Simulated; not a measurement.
# ZnCdS2: hot electrons and the phonons, part 3 of 4

How does electronic heating change the bonding of ZnCdS2? The cell was relaxed beforehand at this level; its volume lies 8.6 % under that of the starting entry.

DFT LDA, scalar-relativistic, plane waves, PAW.

So far. Step 8 (Phonons, smearing width 0.5 eV, width 0.5 eV): Against step 6 (now smearing width 0.5 eV and width 0.5 eV), the free energy moves by -13.5 meV an atom and the gap on the ground-state mesh goes from 1.30 to 1.33 eV. Step 9 (Self-consistent run, smearing width 0.9 eV, width 0.9 …): Against step 7 (now smearing width 0.9 eV and width 0.9 eV), the free energy moves by -148.1 meV an atom and the pressure goes from 0.31 to 2.11 GPa. The relaxed cell has a = 3.886, c = 6.457 Å (conventional setting).

**11. Dispersion with thermal carriers, carrier screening no**

The reference: the carriers enter the force constants, but the long-range dipole term is left unscreened.

This step: DFT LDA, scalar-relativistic, plane waves, PAW.

Contents of input.yaml:

```yaml
crystal:
  lattice:
    - [3.8856990282, 0.0, 0.0]
    - [-1.9428495141, 3.3651140699, 0.0]
    - [0.0, 0.0, 6.4568597467]
  atoms:
    - { symbol: Zn, position: [0.0, 0.0, 0.9991034575] }
    - { symbol: Cd, position: [0.3333333333, 0.6666666667, 0.5076963914] }
    - { symbol: S, position: [0.3333333333, 0.6666666667, 0.8917326527] }
    - { symbol: S, position: [0.0, 0.0, 0.3534674984] }
kpoints:
  mp_grid: { grid: [12, 12, 6] }
hamiltonian:
  xc: lda
scf:
  occupations: { method: fermi_dirac, width: 0.2 }
  n_extra_bands: 10
output:
  eigenvalues: true
phonons:
  method: dfpt
  qmesh: [2, 2, 2]
  temperatures: { t_max: 1000, t_step: 50 }
  qpath:
    path:
      - [[0.0, 0.0, 0.0], [0.5, 0.0, 0.0], [0.33333333, 0.33333333, 0.0], [0.0, 0.0, 0.0], [0.0, 0.0, 0.5], [0.5, 0.0, 0.5], [0.33333333, 0.33333333, 0.5], [0.0, 0.0, 0.5]]
      - [[0.5, 0.0, 0.5], [0.5, 0.0, 0.0]]
      - [[0.33333333, 0.33333333, 0.5], [0.33333333, 0.33333333, 0.0]]
    npoints: 10
```

Command:

```
dft run input.yaml --threads 4 --pin off --max-ram 8192MiB --backend cpu --events-out ev --progress --plain --runs-dir out
```

Numbers of over 12 decimals in the logs are rounded to 6 here.

The log of the run:

```text
Warning: phonons: the dynamical matrix that this run interpolates holds no multipole term above the dipole-dipole one, and a site of this crystal is no centre of inversion, so its interpolated transverse optical and acoustic branches and sound speeds can stay off near Gamma, and the density of states and the thermodynamics with them. What a run solves at a wave vector of phonons.qpoints, Gamma apart, where the deck admits one, is free of this, and under fd what a larger phonons.supercell samples
[...]
Crystal: 4 atoms, lattice volume = 84.429 Å³
Basis set: ecut = 420 eV, 1677 PW (Γ), exchange–correlation on 54×54×90 points (8 copies of the dense FFT grid, shifted against one another)
Bands: 32, of which v1, the nominal top of the filled ones, is band 22 counted from 1 (21 counted from 0)
Symmetry: 6 space group operations
k-points: 100 of 864 (time reversal used)
[...]
SCF iter   1: F=—  HF=-13105.970572 eV  |F-HF|=—  |Δ(HF+E_count)|=         —  Δρ=7.77e-3  dr2=4.79e-2  ethr=1.77e-3  ⟨swp⟩=6.6  Hψ=14378  notcnv=0  defer=1
[...]
SCF iter  11: F=-13105.954564 eV  HF=-13105.954564 eV  |F-HF|=7.28e-12  |Δ(HF+E_count)|=  5.46e-12  Δρ=7.53e-8  dr2=7.78e-12  ethr=1.00e-12  ⟨swp⟩=9.6  Hψ=14511  notcnv=0
SCF 1 converged in 11 iterations: F = -13105.954564 eV  dr2 = 7.78e-12
[...]
SCF iter   6: F=-13105.954564 eV  HF=-13105.954564 eV  |F-HF|=0.00e0  |Δ(HF+E_count)|=  1.82e-12  Δρ=1.70e-8  dr2=1.37e-13  ethr=1.00e-12  ⟨swp⟩=2.0  Hψ=5873  notcnv=0
SCF 2 converged in 6 iterations: F = -13105.954564 eV  dr2 = 1.37e-13
k-points: 242 of 864 (irreducible under 2 space group operations, time reversal used)
[...]
SCF iter   6: F=-13105.954176 eV  HF=-13105.954176 eV  |F-HF|=1.46e-11  |Δ(HF+E_count)|=  5.82e-11  Δρ=2.53e-7  dr2=6.62e-11  ethr=1.00e-12  ⟨swp⟩=9.1  Hψ=35605  notcnv=0
SCF 3 converged in 6 iterations: F = -13105.954176 eV  dr2 = 6.62e-11
[...]
── the response to a field inside a basis, on 12×12×6 k-points: an SCF that follows is theirs, and a resumed run solves both again ──
Bands: 23, of which v1, the nominal top of the filled ones, is band 22 counted from 1 (21 counted from 0)
k-points: 234 of 864 (irreducible under 2 space group operations, time reversal used)
[...]
Eigensolver: Dense (234 Hₖ)
SCF iter   1: F=—  HF=-13105.945475 eV  |F-HF|=—  |Δ(HF+E_count)|=         —  Δρ=1.84e-4  dr2=5.65e-6  ethr=1.00e-1
[...]
SCF iter   4: F=-13105.945476 eV  HF=-13105.945476 eV  |F-HF|=1.07e-9  |Δ(HF+E_count)|=   7.43e-7  Δρ=5.31e-6  dr2=1.72e-8  ethr=1.34e-9
SCF 1 converged in 4 iterations: F = -13105.945476 eV  dr2 = 1.72e-8
[...]
NSCF: frozen V_eff on 100 k-points
[...]
DFPT response loops at q = (0, 0, 0) (fractional): preconditioner auto → Kerker (q_TF=auto, 2.447 Å⁻¹) (partly filled bands, converged f_vac=0.052); β = 1.00, the filter's whole step (`scf.mixing.beta` (0.50) is not read by the response loops under this deck's `scf.mixing.preconditioner`; to damp them name `kerker` or `kerker_dos`, under which they read `scf.mixing.beta`, and type it under 1.00, their step now; both keys bind the ground state too); Broyden in place of MSR1
[...]
SCF converged after 11 iterations
Free energy (F): -13105.954564 eV
[...]
Internal energy: -13105.952268 eV  (E = F + TS)
E sigma→0 (E₀):  -13105.953416 eV
Entropy (-TS):   -0.002296 eV (-0.574 meV/atom)
Fermi energy:    7.990289 eV
[...]
--- Band table (eV; the first three rows and the last of 100) ---
  k-point 0: bands = [... 18 lower, 5.8975, 6.7057, 6.9955, 6.9955, 8.2943, 9.8331, 13.0101, 13.0101, ... 6 higher]
  k-point 1: bands = [... 18 lower, 5.9433, 6.0958, 6.9382, 6.9382, 8.8175, 9.8891, 12.8858, 13.0409, ... 6 higher]
  k-point 2: bands = [... 18 lower, 6.0549, 6.0549, 6.8039, 6.8039, 9.4583, 10.1153, 12.4695, 13.1268, ... 6 higher]
  k-point 99: bands = [... 18 lower, 3.6075, 4.2288, 5.4166, 5.5490, 11.0392, 11.2124, 12.4420, 13.1374, ... 6 higher]
--- Phonons (Γ-DFPT): 8 representative perturbations + reference (Σ response iterations 27) ---
  ASR residual: 8.882e-5 → 0.000e0 eV/Å²; symmetrization residual: 1.446e-5 eV/Å²
  ASR residual per site (eV/Å²): 2.19e-5 2.26e-5 8.88e-5 3.02e-5
[...]
Unit cell's response to a homogeneous field: 3 representative field directions (Σ response iterations 18)
  ε∞ (high-frequency dielectric tensor):
        6.223234     0.000000     0.000000
       -0.000000     6.223234    -0.000000
        0.000000    -0.000000     6.508307
  ε⁰ (static dielectric tensor): not given — the deck does not say what the cell's rigid motions are, and on a molecule in a box or a wire the rigid rotations would enter the sum over the modes at Γ. For a crystal or a slab, whose only rigid motions are the translations, set phonons.rigid_motions: translations.
  Born effective charges Z* (e; rows j = field, columns β = displacement):
    site 0:
         1.97072   -0.00000    0.00000
        -0.00000    1.97072   -0.00000
         0.00000   -0.00000    2.00537
    site 1:
         1.92896   -0.00000    0.00000
        -0.00000    1.92896   -0.00000
         0.00000   -0.00000    2.14140
    site 2:
        -2.02001   -0.00000   -0.00000
         0.00000   -2.02001    0.00000
        -0.00000    0.00000   -1.92828
    site 3:
        -1.87967    0.00000   -0.00000
        -0.00000   -1.87967    0.00000
        -0.00000    0.00000   -2.21849
  Z* charge neutrality: 2.347e-3 e pre-enforcement
  solved inside a basis spanned on the 12×12×6 k-mesh, on 12×12×6 k-points, its susceptibility summed on 18×18×10: ε∞ is read to err by 2.0e-2, Z* by 2.3e-2 e; Z* is corrected for what the basis lacks
  optical modes at Γ without the LO–TO term, one row a degenerate level:
      ω (cm⁻¹)  modes    IR ((D/Å)²/amu)
         53.28      2             0.0034
        172.15      1             0.0322
        256.83      2            13.1600
        272.88      2             2.0624
        272.94      1             7.8588
        336.70      1             0.6867
  optical modes at Γ + LO–TO along q̂ = [1.0000, 0.0000, 0.0000]:
      ω (cm⁻¹)  modes    IR ((D/Å)²/amu)
         53.28      1             0.0017
         53.33      1             0.0008
        172.15      1             0.0322
        256.83      1             6.5800
        270.14      1             0.1014
        272.88      1             1.0312
        272.94      1             7.8588
        313.61      1             7.5108
        336.70      1             0.6867
  optical modes at Γ + LO–TO along q̂ = [0.0000, 1.0000, 0.0000]:
      ω (cm⁻¹)  modes    IR ((D/Å)²/amu)
         53.28      1             0.0017
         53.33      1             0.0008
        172.15      1             0.0322
        256.83      1             6.5800
        270.14      1             0.1014
        272.88      1             1.0312
        272.94      1             7.8588
        313.61      1             7.5108
        336.70      1             0.6867
  optical modes at Γ + LO–TO along q̂ = [0.0000, 0.0000, 1.0000]:
      ω (cm⁻¹)  modes    IR ((D/Å)²/amu)
         53.28      2             0.0034
        172.37      1             0.0110
        256.83      2            13.1600
        272.88      2             2.0624
        316.18      1             4.1637
        348.01      1             4.4030
--- Phonons (arbitrary-q DFPT): 4 irreducible q on the 2×2×2 mesh ---
  q = [0.0000, 0.0000, 0.0000] (star 1, of the zone-centre solve; hermiticity 2.82e-6, symmetrization 1.15e-12): -0.00 -0.00 0.00 53.28 53.28 172.15 256.83 256.83 272.88 272.88 272.94 336.70
  q = [0.0000, 0.0000, -0.5000] (star 1, 8 solved perturbations in 1368 linear systems a pass and spin channel, the states on 242 of 864 k-point pairs; hermiticity 3.36e-6, symmetrization 4.89e-12): 37.88 37.88 49.92 49.92 113.26 137.13 257.91 257.91 270.63 270.63 315.27 346.70
  q = [0.0000, -0.5000, 0.0000] (star 3, 12 solved perturbations on 242 of 864 k-point pairs; hermiticity 1.86e-6, symmetrization 7.03e-14): 39.95 72.63 82.08 91.00 154.88 176.93 267.90 288.00 296.99 297.00 318.68 334.97
[...]
sum rule: each row above includes the acoustic sum rule's correction from the zone centre's row sums; it moved no ω² by more than (0.87 cm⁻¹)²
  mesh force constants: q→R imaginary residual 2.57e-17; ASR residual 8.882e-5 → 0.000e0 eV/Å²; symmetrization residual 7.105e-15 eV/Å²
  interpolated dispersion: 94 rows × 12 modes
  density of states and harmonic sums: on the 18×18×10 q-mesh, interpolated from the force constants of a 2×2×2 supercell (with the dipole–dipole term)
  largest difference from the sums on the solved wave vectors: F 6.35e-2 eV, S 9.58e-5 and C_V 3.22e-5 eV/K
  zero-point energy: 0.146306 eV/cell   skipped modes (ω ≤ 0): 3   left out of the sums: 7.72e-5 of the cell's modes: C_V's classical limit lies that fraction below 3 k_B per atom; for a crystal, a wire or a layer, F and S can be off by more, and a phonons.interpolated_qmesh denser along its periods is the remedy for the sampling
```

Elapsed: 5.9 min, on 4 threads of Intel Xeon 6975P-C (Granite Rapids), shared host; peak memory 2.6 GiB.

Numbers from this step:

| Property | Result |
| --- | --- |
| free energy | -13105.9546 eV |
| energy at zero smearing | -13105.9534 eV |
| smearing term TS | 0.002296 eV |
| energy per atom | -3276.4884 eV |
| ε static absent | rigid_motions_undeclared |
| lowest on path | 0 cm⁻¹ |
| zero point energy | 0.1463 eV/cell |
| unstable on mesh | no |
| share imaginary | 0 |
| highest frequency | 347.9 cm⁻¹ |
| mean frequency | 196.7 cm⁻¹ |
| phonon gap | 181.3, 256.8 cm⁻¹, widest gap in the spectrum |
| Debye temperature moment2 | 416 K, from the second moment of the spectrum |
| log mean frequency | 159.1 cm⁻¹ |
| gap on the ground-state mesh | 1.299 eV |
| direct gap on the ground-state mesh | 1.299 eV |

ε∞:

```
6.22 0.00 0.00
0.00 6.22 0.00
0.00 0.00 6.51
```

Born charge (rows field, columns displacement) (e), principal values of the symmetric part by kind of site:

```
atom  atoms with these values    low  middle   high   mean
 Zn1                        1   1.97    1.97   2.01   1.98
 Cd2                        1   1.93    1.93   2.14   2.00
  S3                        1  -2.02   -2.02  -1.93  -1.99
  S4                        1  -2.22   -1.88  -1.88  -1.99
```

In full for Cd2:

```
1.93 0.00 0.00
0.00 1.93 0.00
0.00 0.00 2.14
```

LO-TO term included. Phonon branches along the path, in cm⁻¹:

```
    point  branch 1  branch 2  branch 3  branch 4  branch 9  branch 10  branch 11  branch 12
        Γ         0         0         0        53       273        273        314        337
        M        40        73        82        91       297        297        319        335
        K        67        79        83       127       289        318        321        321
        Γ         0         0         0        53       273        273        314        337
        A        38        38        50        50       271        271        315        347
        L        47        56        73        85       294        296        322        327
        H        44        58        86       134       294        308        317        322
        A        38        38        50        50       271        271        315        347
jump to L        47        56        73        85       294        296        322        327
        M        40        73        82        91       297        297        319        335
jump to H        44        58        86       134       294        308        317        322
        K        67        79        83       127       289        318        321        321
```

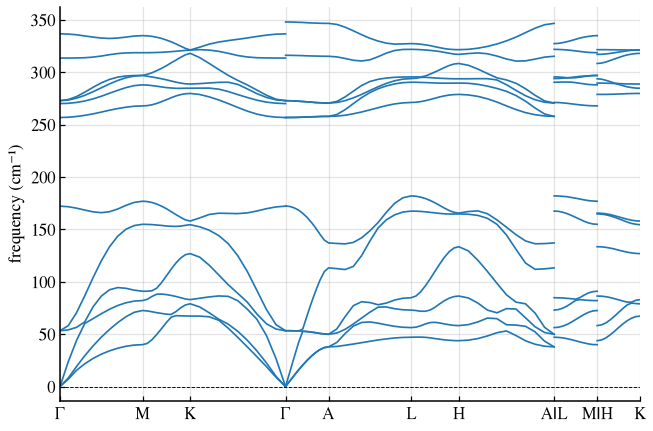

Phonon branches along the path.

The phonon density of states has structure finer than the step of the table below, so its rows give means over 20 cm⁻¹, whole bins alone (the curve runs from 2.5 to 348 cm⁻¹). Peaks (cm⁻¹: height): 47.5: 0.0816, 62.5: 0.0748, 82.5: 0.0848, 167.5: 0.0761, 287.5: 0.155, 317.5: 0.0984.

Tetrahedra on 18 18 10, mean over bins of 5 cm⁻¹. Phonon density of states against wavenumber; means over each step:

```
wavenumber (cm⁻¹)  phonon density of states (1/cm⁻¹/cell)
               20                                 0.00498
               40                                  0.0413
               60                                  0.0639
               80                                  0.0633
              100                                  0.0253
              120                                  0.0136
              140                                  0.0166
              160                                  0.0545
              180                                  0.0164
              200                                       0
              220                                       0
              240                                       0
              260                                  0.0330
              280                                  0.0997
              300                                  0.0683
              320                                  0.0734
```

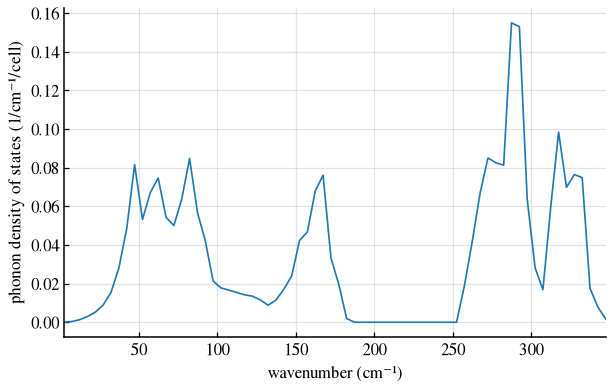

Phonon density of states, plotted against wavenumber.

Harmonic. Thermo, by row:

```
T (K)  F_vib (meV/atom)  S (J/mol-atom/K)  C_V (J/mol-atom/K)
    0             36.58                 0                   0
   50              35.7             4.847               7.311
  100             31.32             11.97               13.74
  150              23.4             18.44               18.09
  200             12.36             24.02               20.53
  250             -1.34             28.76               21.92
  300            -17.33             32.84               22.76
  350            -35.29             36.39                23.3
  400            -54.97             39.52               23.66
  450            -76.19             42.33               23.92
  500            -98.79             44.86               24.11
  550            -122.6             47.16               24.25
  600            -147.6             49.28               24.36
  650            -173.7             51.23               24.44
  700            -200.7             53.04               24.51
  750            -228.6             54.74               24.56
  800            -257.4             56.32               24.61
  850              -287             57.82               24.65
  900            -317.3             59.23               24.68
  950            -348.4             60.56                24.7
 1000            -380.1             61.83               24.73
```

C_V, S against temperature; values in J/mol-atom/K:

```
temperature (K)   C_V     S
              0     0     0
             50  7.31  4.85
            100  13.7  12.0
            150  18.1  18.4
            200  20.5  24.0
            250  21.9  28.8
            300  22.8  32.8
            350  23.3  36.4
            400  23.7  39.5
            450  23.9  42.3
            500  24.1  44.9
            550  24.2  47.2
            600  24.4  49.3
            650  24.4  51.2
            700  24.5  53.0
            750  24.6  54.7
            800  24.6  56.3
            850  24.6  57.8
            900  24.7  59.2
            950  24.7  60.6
           1000  24.7  61.8
```

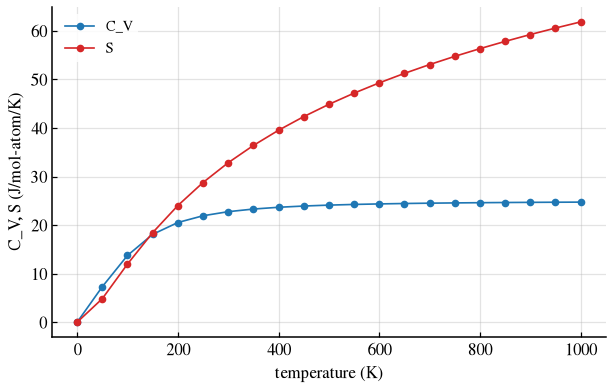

C_V, S against temperature.

No LO-TO term; unit eigenvectors of the mass-weighted matrix. Modes at Γ, with each element's share of the kinetic energy:

```
mode  frequency (cm⁻¹)  symmetry  Zn %  Cd %  S %
   1               0.0         -    27    46   27
   2               0.0         -    27    46   27
   3               0.0         -    27    46   27
   4              53.3         E    43    34   22
   5              53.3         E    43    34   22
   6             172.2        A1    51    43    5
   7             256.8         E    28     3   70
   8             256.8         E    28     3   70
   9             272.9         -     2    16   82
  10             272.9         -     2    16   82
  11             272.9         -    16    10   74
  12             336.7        A1     5     0   95
```

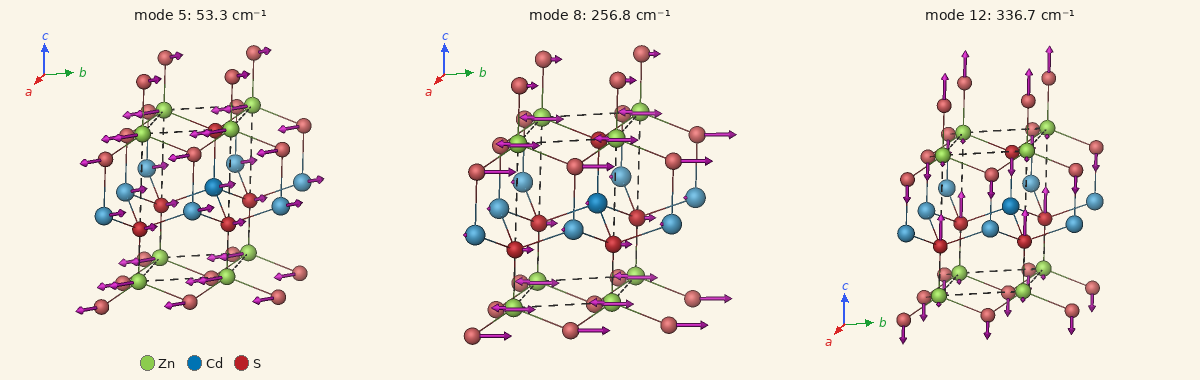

Displacement patterns of modes 5, 8 and 12 at Γ; arrows are exaggerated. Some periodic images of atoms are drawn too.

Lowest modes at the softest wavevector of the mesh; phase exp(i q.(R + tau)). The modes at q = (0.000, 0.000, 0.500) (shares of kinetic energy by element, %):

```
mode  frequency (cm⁻¹)  Zn %  Cd %  S %
   1              37.9    11    69   21
   2              37.9    11    69   21
   3              49.9    60    13   27
   4              49.9    60    13   27
   5             113.3     1    86   12
   6             137.1    77     1   21
```

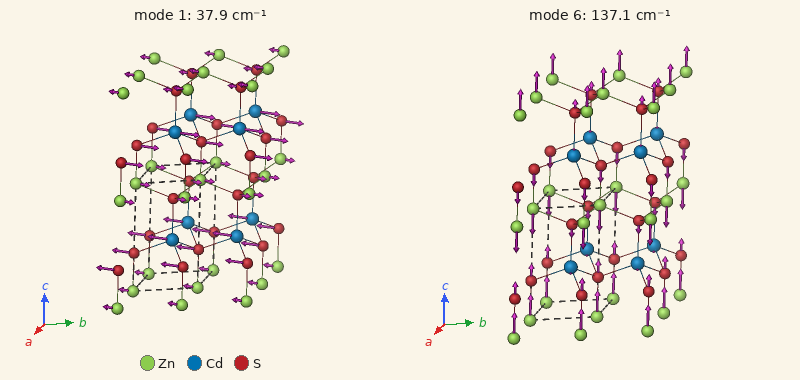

Displacement patterns of modes 1 and 6 at q = (0.000, 0.000, 0.500); arrows are exaggerated. Bonds to atoms that aren't drawn are left out. 2×2×2 cells are drawn. Some periodic images of atoms are drawn too.

The modes has structure finer than the step of the table below, so its rows give means over 20 cm⁻¹, whole bins alone (the curve runs from -10 to 368 cm⁻¹). Peaks (cm⁻¹: height): Cd 47.1: 0.0508, 61.4: 0.0448, 82.8: 0.0327, 163.7: 0.0268, 292.2: 0.0110; S 289.8: 0.133, 318.3: 0.0881; Zn 82.8: 0.0319, 166.1: 0.0480, 270.7: 0.0135.

Phonopy on the run's constants, 17x17x9 mesh, Gaussian sigma 2.7 cm⁻¹. The modes by wavenumber; means over each step; values in 1/cm⁻¹/cell:

```
wavenumber (cm⁻¹)       Cd        S       Zn
                0   1.1e-4   6.0e-5   6.1e-5
               20  0.00280  0.00118  0.00101
               40   0.0294  0.00773  0.00449
               60   0.0387   0.0111   0.0137
               80   0.0272   0.0106   0.0262
              100  0.00632  0.00408   0.0142
              120  0.00133  0.00224  0.00989
              140  0.00351  0.00230   0.0105
              160   0.0192  0.00345   0.0328
              180  0.00293   5.9e-4   0.0123
              200        0        0   5.5e-7
              220        0        0        0
              240   1.8e-7   1.3e-5   5.2e-6
              260   6.0e-4   0.0249  0.00720
              280  0.00639   0.0840  0.00883
              300  0.00587   0.0595  0.00279
              320  0.00449   0.0659  0.00408
              340  0.00115   0.0223  0.00190
```

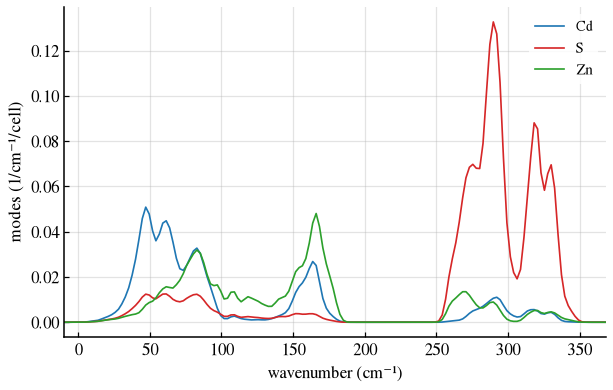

Modes, plotted against wavenumber.

Harmonic mean-square displacement, third of the trace. U eq, by row:

```
T (K)  Zn1 U_eq (Å²)  Cd2 U_eq (Å²)  S3 U_eq (Å²)  S4 U_eq (Å²)
    0        0.00236        0.00212       0.00262       0.00274
  100        0.00485        0.00598       0.00443       0.00549
  300        0.01303        0.01704        0.0106       0.01382
  600        0.02576        0.03389       0.02059       0.02704
```

U (Cartesian) at 300 K (Å²), principal values of the symmetric part by kind of site:

```
atom  atoms with these values     low  middle    high    mean
 Zn1                        1  0.0130  0.0130  0.0132  0.0130
 Cd2                        1  0.0154  0.0178  0.0178  0.0170
  S3                        1  0.0102  0.0102  0.0114  0.0106
  S4                        1  0.0112  0.0151  0.0151  0.0138
```

In full for Cd2:

```
0.0178 0.0000 0.0000
0.0000 0.0178 0.0000
0.0000 0.0000 0.0154
```

[end of part 3 of 4]

[Launcher and loader lines and one remark on files are left out of these logs.]

[Logs are printed without paths, hosts, clocks, repeated set-up lines and the standing remarks that a program may print on its own settings, such as how far it seeks lower states.]

[Hosts, paths, dates, database ids (printed as entryN), source tags and the programs' standing remarks are cut or masked in the printed files.]
